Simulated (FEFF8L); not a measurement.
# SnTe: extended fine structure at the Sn K edge at several temperatures

SnTe (space group Fm3̄m, No. 225); a = 6.302 Å. The EXAFS of the Sn atoms was computed with FEFF from the structure: scattering paths within 6.5 Å, amplitude factor 1. Left: the oscillations, weighted by k². Right: the size of their Fourier transform over k from 3 to 14.5 1/Å. The nearest neighbours are six Te at 3.15 Å, 12 Sn at 4.46 Å and eight Te at 5.46 Å.

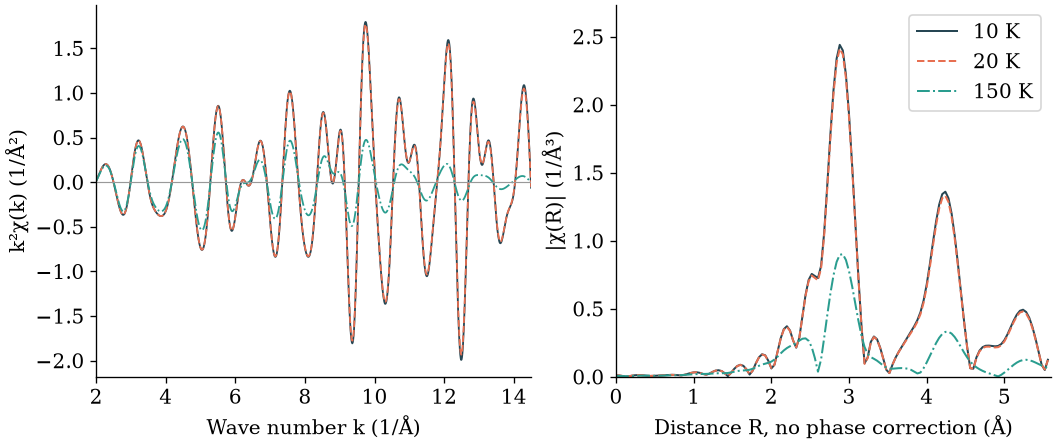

From 10 to 150 K the oscillations between 8 and 12 1/Å shrink to 28 % of their size, and the transform's peak at 2.89 Å, the highest at 10 K, to 37 %. The thermal motion of the atoms smears the distances, which damps the signal more the larger k is. Its size comes from a correlated Debye model with an assumed Debye temperature of 150 K, not from measured or computed vibrations. One Debye temperature serves for all pairs, so stiff bonds are damped too much and soft ones too little. One structure serves for all temperatures, so expansion and phase changes aren't included.

Measured cost of the runs behind these results (FEFF8L, SnTe, core hole full), all on 1 thread of Arm Neoverse N1, shared host:

| run | runs | wall time |
| --- | --- | --- |
| EXAFS paths | 1 | 11 s |
| EXAFS from stored paths | 2 | 0.48 to 0.72 s each |

Each time is that of one step. Some steps read the files of earlier runs, which need not all be listed here.
